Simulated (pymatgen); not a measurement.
# Two forms of K₂FeO₄ told apart by their powder lines

K₂FeO₄ is shown here in two structures: orthorhombic Pnma with a = 7.638 Å, b = 5.791 Å and c = 10.244 Å, and monoclinic P2₁/c with a = 5.992 Å, b = 8.628 Å, c = 11.690 Å and β = 120.4°; both cells were computed by DFT. Both are simulations from the crystal structure: Cu Kα₁ radiation (1.5406 Å), from 2° to 25°, kinematic theory, the atoms at rest. Lines under 1 % of the strongest are left out.

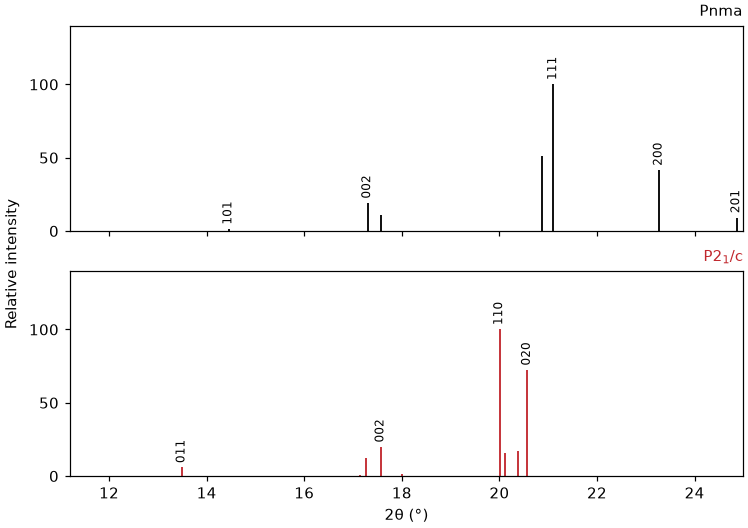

A line at 23.27° (41 %) points to Pnma: P2₁/c has none within 0.6° of it. A line at 20.00° (100 %) points to P2₁/c: Pnma has none within 0.6° of it. The Pnma form takes 16.2 Å³ an atom, the P2₁/c form 18.6 Å³. The simulation doesn't tell which of the two is stable.

What the underlying runs cost (pymatgen, X-ray powder pattern, K2FeO4): 2 runs, 1.5 s each, on 1 thread of Arm Neoverse V1, shared host.
